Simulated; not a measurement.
# Electronic density of states of SrAl₂

SrAl₂ in the cubic space group Fd3̄m, with a = 8.257 Å. Computed with r²SCAN (a plane-wave cutoff of 500 eV and 8 × 8 × 8 k-points); the density of states was taken on 12 × 12 × 12 k-points. Zero is the Fermi level. Much of the empty weight without a curve is what the projection leaves unassigned; part of that should be Sr 4d, which it lacks.

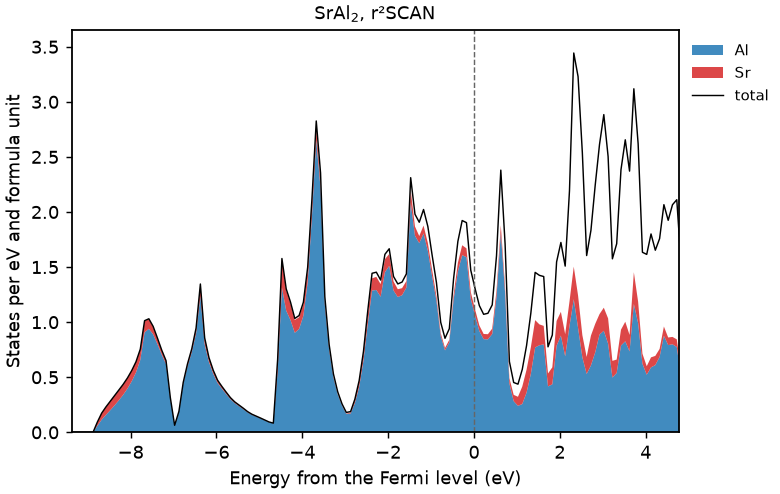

At the Fermi level lie 1.4 states per eV and formula unit, mainly Al 3p (68 %) with Al 3s (14 %). From the Fermi level filled states run without a break down to −8.8 eV; the lowest 1 eV of this range is a mix of Al 3s (58 %), Sr 5s (21 %) and Al 3p (20 %).

The run says nothing on whether this crystal structure is the stable one.

Cost of the run (SCF, bands and DOS, r2SCAN, SrAl2, 6 atoms, k-mesh 8×8×8, cutoff 500 eV, dense mesh 12×12×12): 6.9 s of wall time on 4 threads of Intel Xeon 6975P-C (Granite Rapids), shared host.
